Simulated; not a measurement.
# ThPb3 (Pm-3m): from the cell to its phonons

How does ThPb3 (Pm-3m) vibrate, and is this structure a minimum?

Method: DFT PBEsol, scalar-relativistic, plane waves, PAW.

**1. The structure**

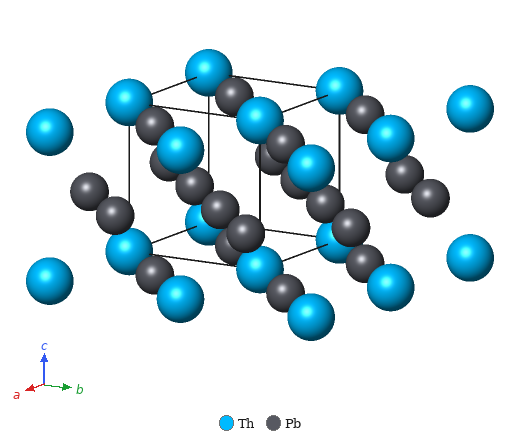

The starting structure, seen from a free direction (thorium blue, lead dark grey). 2×2×1 cells are drawn. Some periodic images of atoms are drawn too.

**2. Relaxation**

The volume is held at the value of the starting cell, and symmetry leaves nothing else free, so this is a single point.

The input, input.yaml:

```yaml
crystal:
  lattice:
    - [4.855, 0.0, 0.0]
    - [0.0, 4.855, 0.0]
    - [0.0, 0.0, 4.855]
  atoms:
    - { symbol: Th, position: [0.0, 0.0, 0.0] }
    - { symbol: Pb, position: [0.0, 0.5, 0.5] }
    - { symbol: Pb, position: [0.5, 0.0, 0.5] }
    - { symbol: Pb, position: [0.5, 0.5, 0.0] }
kpoints:
  mp_grid: { grid: [10, 10, 10] }
hamiltonian:
  xc: pbesol
scf:
  occupations: { method: gaussian, width: 0.1 }
output:
  forces: true
  stress: true
  eigenvalues: true
```

On the command line:

```console
$ dft run input.yaml --threads 4 --pin off --max-ram 16384MiB --backend cpu --events-out ev --progress --plain --runs-dir out
```

Numbers of over 12 decimals in the logs are rounded to 6 here.

Log:

```text
Engine: dft, aarch64-unknown-linux-gnu
Pseudopotentials: kind: paw
Pseudopotential: Th, paw, valence charge 12, recommended cutoff 420 eV (normal), Th.paw
Pseudopotential: Pb, paw, valence charge 14, recommended cutoff 420 eV (normal), Pb.paw
Functional definition: PBEsol
  exchange = pbesol_x
  correlation = pbesol_c
Crystal: 4 atoms, lattice volume = 114.437 Å³
Basis set: ecut = 420 eV, 2205 PW (Γ), exchange–correlation on 72×72×72 points (8 copies of the dense FFT grid, shifted against one another)
Bands: 33, of which v1, the nominal top of the filled ones, is band 27 counted from 1 (26 counted from 0)
Symmetry: 48 space group operations
Space group: Pm-3m (ITA 221), of the structure as read, at distance tolerance 4.9e-5 Å
k-points: 56 of 1000
Non-local potential: Th, projectors of the file, l = 0: 3, l = 1: 2, l = 2: 2, l = 3: 3
Non-local potential: Pb, projectors of the file, l = 0: 2, l = 1: 2, l = 2: 2, l = 3: 2
PAW form: soft (Blöchl's): semilocal exchange-correlation on the pseudo side does not see the compensation charge
PAW frozen core: Th, regenerated for the run's functional, and the local potential with it (the file was generated under x = pbe(κ = 0.804, μ = 0.219515), c = pbe(β = 0.066725))
PAW frozen core: Pb, regenerated for the run's functional, and the local potential with it (the file was generated under x = pbe(κ = 0.804, μ = 0.219515), c = pbe(β = 0.066725))
PAW one-centre angular grid: Th, 590 points (default); XC on 64 Gauss nodes
PAW one-centre angular grid: Pb, 590 points (default); XC on 64 Gauss nodes
Initial density: superposition of atomic densities (neutral atoms: chi_scale 0, normalization atom), corrected by the library's trained network
Initial wavefunctions: pseudopotential atomic-orbital guess
Functional: x = pbesol(κ = 0.804, μ = 0.123457), c = pbesol(β = 0.046)
SCF iter   1: F=—  HF=-48322.061544 eV  |F-HF|=—  |Δ(HF+E_count)|=         —  Δρ=5.07e-3  dr2=7.41e-2  ethr=1.77e-3  ⟨swp⟩=5.8  Hψ=7666  notcnv=0
preconditioner: auto → Kerker (q_TF=auto, 2.407 Å⁻¹)  [metal: Δε(μ)=0.035 eV  Ē_g=14.535 eV  σ=0.100 eV  W_gap=0.19  n_scr=26 (ndim 8)  ℏωp=25.0 eV  f_vac=0.000  D(μ)=3.13/eV (n_scr^D=18)]
SCF iter   2: F=—  HF=-48322.051790 eV  |F-HF|=—  |Δ(HF+E_count)|=   9.75e-3  Δρ=2.32e-3  dr2=1.41e-2  ethr=1.37e-4  ⟨swp⟩=2.0  Hψ=2752  notcnv=0  defer=51
SCF iter   3: F=—  HF=-48322.049225 eV  |F-HF|=—  |Δ(HF+E_count)|=   2.57e-3  Δρ=5.61e-4  dr2=6.39e-4  ethr=2.61e-5  ⟨swp⟩=2.1  Hψ=2379  notcnv=0  defer=51
SCF iter   4: F=—  HF=-48322.049152 eV  |F-HF|=—  |Δ(HF+E_count)|=   7.32e-5  Δρ=1.39e-4  dr2=5.73e-5  ethr=1.18e-6  ⟨swp⟩=2.0  Hψ=3309  notcnv=0  defer=51
SCF iter   5: F=—  HF=-48322.049154 eV  |F-HF|=—  |Δ(HF+E_count)|=   2.34e-6  Δρ=5.02e-5  dr2=6.58e-6  ethr=1.06e-7  ⟨swp⟩=2.0  Hψ=2307  notcnv=0  defer=50
SCF iter   6: F=—  HF=-48322.049153 eV  |F-HF|=—  |Δ(HF+E_count)|=   1.07e-6  Δρ=1.39e-5  dr2=3.08e-7  ethr=1.22e-8  ⟨swp⟩=2.0  Hψ=2260  notcnv=0  defer=50
SCF iter   7: F=-48322.049153 eV  HF=-48322.049153 eV  |F-HF|=5.53e-10  |Δ(HF+E_count)|=   2.33e-8  Δρ=3.21e-6  dr2=1.41e-8  ethr=1.85e-10  ⟨swp⟩=10.8  Hψ=9079  notcnv=0
SCF 1 converged in 7 iterations: F = -48322.049153 eV  dr2 = 1.41e-8
  greatest PAW one-centre occupation: 0.978 electrons in one spin orbital (limit 2), on the Th atom at site 0 (counted from 0), in its partial waves of l = 0
SCF converged after 7 iterations
Free energy (F): -48322.049153 eV
Harris-Foulkes:  -48322.049153 eV  (|F-HF|=5.53e-10)
Internal energy: -48322.032512 eV  (E = F + TS)
E sigma→0 (E₀):  -48322.040833 eV
Entropy (-TS):   -0.016641 eV (-4.160 meV/atom)
Fermi energy:    13.312878 eV
--- Per-component energies (eV) ---
  E_band       = -43.566466
  E_kinetic    = 1098.787465
  E_local      = -3243.684837  (includes V_loc(G=0)·N_el)
  E_nonlocal   = 1216.871690
  E_hartree    = 1263.310540
  E_xc         = -1042.691362
  E_vxc        = -576.315841  (∫ρ·V_xc dr)
  E_paw        = -42648.289984  (= ΣΔE_a)
  E_vpaw       = -1065.844045  (= ΣTr[D̂ρ^β])
  E_aug_tail   = 0.000141  (compensation charges beyond the density's cutoff)
  E_ewald      = -4966.659845
  E_core_change = 0.323678  (= ΣΔE_core)
  E_smearing   = -0.016641  (= −TS)
  E_closure    = 0.000000  (closes the sum)
  Σ components = -48322.049153   (vs F -48322.049153, Δ=0.00e0)
--- Forces (eV/Å), atoms counted from 1 ---
  atom   1  Th    -0.00000000     0.00000000     0.00000000
  atom   2  Pb     0.00000000    -0.00000000    -0.00000000
  atom   3  Pb     0.00000000    -0.00000000     0.00000000
  atom   4  Pb     0.00000000     0.00000000     0.00000000
  max |Σ_I F_I| component: 1.01e-28 eV/Å
--- Stress (GPa, compression-positive) ---
       -0.766146       0.000000       0.000000
       -0.000000      -0.766146      -0.000000
       -0.000000      -0.000000      -0.766146
  P = ⅓ Tr σ = -0.7661 GPa (-7.661 kbar)
--- Band table (eV; the first three rows and the last of 56) ---
  k-point 0: bands = [... 23 lower, 10.7551, 10.7551, 13.5505, 13.5505, 13.5505, 14.6048, 14.6048, 14.7094, ... 2 higher]
  k-point 1: bands = [... 23 lower, 10.7519, 10.8584, 13.0911, 13.3863, 13.3863, 14.6576, 14.7129, 14.8338, ... 2 higher]
  k-point 2: bands = [... 23 lower, 10.7287, 11.1595, 12.3523, 13.1415, 13.1415, 14.7090, 14.7226, 14.9045, ... 2 higher]
  k-point 55: bands = [... 23 lower, 10.6312, 10.6312, 10.6312, 14.6696, 14.6696, 14.6696, 14.7646, 14.8935, ... 2 higher]
```

Elapsed: 3.5 s, on 4 threads of Arm Neoverse V1, shared host; peak memory 0.54 GiB; 13 s of CPU time.

In the SCF lines HF is the Harris–Foulkes energy and dr2 the Hartree energy of the density residual, in eV; the loop may stop once dr2 is under the threshold and the program's other checks hold. Hψ counts applications of the Hamiltonian.

Numbers from this step:

```
pressure          : -0.7661 GPa
volume per atom   : 28.61 Å³
gap on the k-mesh : 0 eV
```

The run ends at a pressure of -0.77 GPa.

**3. Tight relaxation**

Symmetry and the fixed volume leave nothing to relax, so a single point is run on the k mesh and occupations of the first response run.

Changes to input.yaml since step 2:

```diff
@@ -15,3 +15,3 @@
 scf:
-  occupations: { method: gaussian, width: 0.1 }
+  occupations: { method: methfessel_paxton, width: 0.2 }
 output:
```

Log:

```text
[...]
Crystal: 4 atoms, lattice volume = 114.437 Å³
Basis set: ecut = 420 eV, 2205 PW (Γ), exchange–correlation on 72×72×72 points (8 copies of the dense FFT grid, shifted against one another)
Bands: 33, of which v1, the nominal top of the filled ones, is band 27 counted from 1 (26 counted from 0)
Symmetry: 48 space group operations
[...]
k-points: 56 of 1000
[...]
k-point 0: bands = [... 23 lower, 10.7550, 10.7550, 13.5504, 13.5504, 13.5504, 14.6049, 14.6049, 14.7094, ... 2 higher]
  k-point 1: bands = [... 23 lower, 10.7518, 10.8584, 13.0912, 13.3862, 13.3862, 14.6577, 14.7129, 14.8336, ... 2 higher]
  k-point 2: bands = [... 23 lower, 10.7287, 11.1595, 12.3524, 13.1414, 13.1414, 14.7089, 14.7225, 14.9040, ... 2 higher]
  k-point 55: bands = [... 23 lower, 10.6314, 10.6314, 10.6314, 14.6691, 14.6691, 14.6691, 14.7647, 14.8929, ... 2 higher]
[key lines of the parts left out:]
SCF converged after 7 iterations
Free energy (F): -48322.041373 eV
Fermi energy:    13.311451 eV
P = ⅓ Tr σ = -0.7751 GPa (-7.751 kbar)
```

Elapsed: 3.5 s, on 4 threads; peak memory 0.54 GiB.

Numbers from this step:

```yaml
pressure: -0.7751 GPa
```

The forces vanish by symmetry. The volume is held at 28.61 Å³/atom, so a pressure of -0.78 GPa remains at this level.

**4. Zone-centre response**

The zone centre comes first: it holds the modes that light can see, as far as symmetry allows. No field response is asked, since the mesh shows no gap.

Changes to input.yaml since step 3:

```diff
@@ -17,4 +17,4 @@
 output:
-  forces: true
-  stress: true
   eigenvalues: true
+phonons:
+  method: dfpt
```

Log:

```text
zone centre: on kpoints.mp_grid the ground state, and the responses unless they are solved on pairs of k-points, stand on 216 of the mesh's 1000 k-points, reduced under 8 symmetry operations, with k and −k counted as one. Each operation leaves every solved displacement unchanged or reverses it
[...]
Crystal: 4 atoms, lattice volume = 114.437 Å³
Basis set: ecut = 420 eV, 2205 PW (Γ), exchange–correlation on 72×72×72 points (8 copies of the dense FFT grid, shifted against one another)
Bands: 33, of which v1, the nominal top of the filled ones, is band 27 counted from 1 (26 counted from 0)
Symmetry: 48 space group operations
k-points: 216 of 1000 (irreducible under 8 space group operations)
[...]
SCF iter   1: F=—  HF=-48322.053208 eV  |F-HF|=—  |Δ(HF+E_count)|=         —  Δρ=5.10e-3  dr2=7.55e-2  ethr=1.77e-3  ⟨swp⟩=5.3  Hψ=27671  notcnv=0
[...]
SCF iter  10: F=-48322.041373 eV  HF=-48322.041373 eV  |F-HF|=1.46e-11  |Δ(HF+E_count)|=    0.00e0  S|Δr|=    0.00e0  Δρ=5.16e-8  dr2=3.13e-12  ethr=1.00e-12  ⟨swp⟩=9.5  Hψ=39857  notcnv=0
SCF 1 converged in 10 iterations: F = -48322.041373 eV  dr2 = 3.13e-12
[...]
DFPT response loops at Γ: preconditioner auto → Kerker (q_TF=auto, 2.407 Å⁻¹) (partly filled bands, converged f_vac=0.000); β = 1.00, the filter's whole step (`scf.mixing.beta` (0.50) is not read by the response loops under this deck's `scf.mixing.preconditioner`; to damp them name `kerker` or `kerker_dos`, under which they read `scf.mixing.beta`, and type it under 1.00, their step now; both keys bind the ground state too); Broyden in place of MSR1
SCF converged after 10 iterations
[...]
Free energy (F): -48322.041373 eV
[...]
Internal energy: -48322.038980 eV  (E = F + TS)
E sigma→0 (E₀):  -48322.040775 eV
Entropy (-TS):   -0.002393 eV (-0.598 meV/atom)
Fermi energy:    13.311459 eV
Step filling:    the computed levels leave a gap of 0.0000 eV = 0.0 smearing widths at the electron count; against every level under it full and every level over it empty, smearing changes F+E_penalty+E_count by -0.962 meV and its σ→0 estimate by -0.364 meV
[...]
--- Band table (eV; the first three rows and the last of 216) ---
  k-point 0: bands = [... 23 lower, 10.7550, 10.7550, 13.5504, 13.5504, 13.5504, 14.6049, 14.6049, 14.7094, ... 2 higher]
  k-point 1: bands = [... 23 lower, 10.7518, 10.8584, 13.0912, 13.3863, 13.3863, 14.6577, 14.7129, 14.8336, ... 2 higher]
  k-point 2: bands = [... 23 lower, 10.7287, 11.1595, 12.3524, 13.1415, 13.1415, 14.7090, 14.7226, 14.9040, ... 2 higher]
  k-point 215: bands = [... 23 lower, 10.6314, 10.6314, 10.6314, 14.6691, 14.6691, 14.6691, 14.7648, 14.8929, ... 2 higher]
--- Phonons (Γ-DFPT): 3 representative perturbations + reference, on 216 of 1000 k-points (Σ response iterations 9) ---
  k mesh reduced under 8 symmetry operations, with k and −k counted as one. Each operation leaves every solved displacement unchanged or reverses it
  ASR residual: 9.582e-5 → 0.000e0 eV/Å²; symmetrization residual: 2.863e-5 eV/Å²
  ASR residual per site (eV/Å²): 8.38e-5 9.58e-5 9.58e-5 9.58e-5
  Γ frequencies (cm⁻¹): 0.00 0.00 0.00 70.07 70.07 70.07 75.56 75.56 75.56 107.10 107.10 107.10
  non-analytic LO–TO correction: not included (Born effective charges unavailable; polar crystals: no LO–TO splitting at Γ)
```

Run time: 100 s. Hardware: 4 threads; peak memory 3.1 GiB; 6.3 min of CPU time.

This step gave:

```yaml
sum_rule_residual_before_enforcement: 9.58e-5 eV/Å²
point_group: m-3m
highest_optical_mode_at_the_zone_centre_no_lo_to_term: 107.1 cm⁻¹
lowest_optical_zone_centre_mode: 70.07 cm⁻¹
```

Patterns of degenerate modes are one choice out of their space. Modes at Γ, with each element's share of the kinetic energy:

| mode | frequency (cm⁻¹) | symmetry | Th % | Pb % |
| --- | --- | --- | --- | --- |
| 1 | 0.0 | acoustic | 27 | 73 |
| 2 | 0.0 | acoustic | 27 | 73 |
| 3 | 0.0 | acoustic | 27 | 73 |
| 4 | 70.1 | T1u | 30 | 70 |
| 5 | 70.1 | T1u | 30 | 70 |
| 6 | 70.1 | T1u | 30 | 70 |
| 7 | 75.6 | T2u | 0 | 100 |
| 8 | 75.6 | T2u | 0 | 100 |
| 9 | 75.6 | T2u | 0 | 100 |
| 10 | 107.1 | T1u | 42 | 58 |
| 11 | 107.1 | T1u | 42 | 58 |
| 12 | 107.1 | T1u | 42 | 58 |

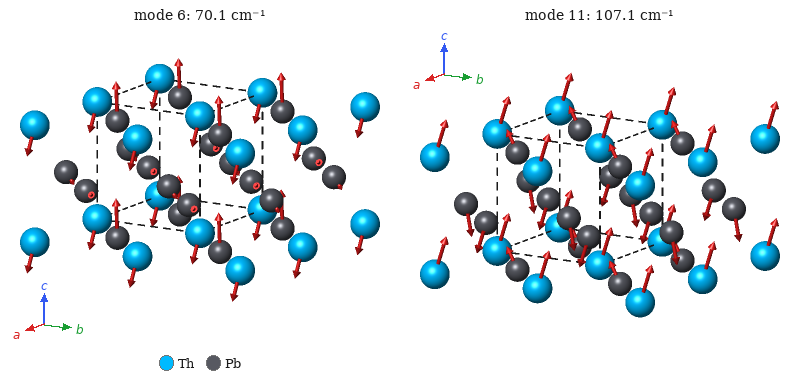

Displacement patterns of modes 6 and 11 at Γ; arrows are exaggerated. 2×2×1 cells are drawn. Some periodic images of atoms are drawn too.

Before it was imposed, the acoustic sum rule was missed by 9.6e-5 eV/Å². Small misses are needed for a sound result but don't prove that mesh and cutoff are converged. The lowest optical mode is real, 70.1 cm⁻¹.

(Continued in part 2 of 2.)

[Logs are printed without paths, hosts, clocks, repeated set-up lines and the standing remarks that a program may print on its own settings, such as how far it seeks lower states.]

[Hosts, paths, dates, database ids (printed as entryN), source tags and the programs' standing remarks are cut or masked in the printed files.]
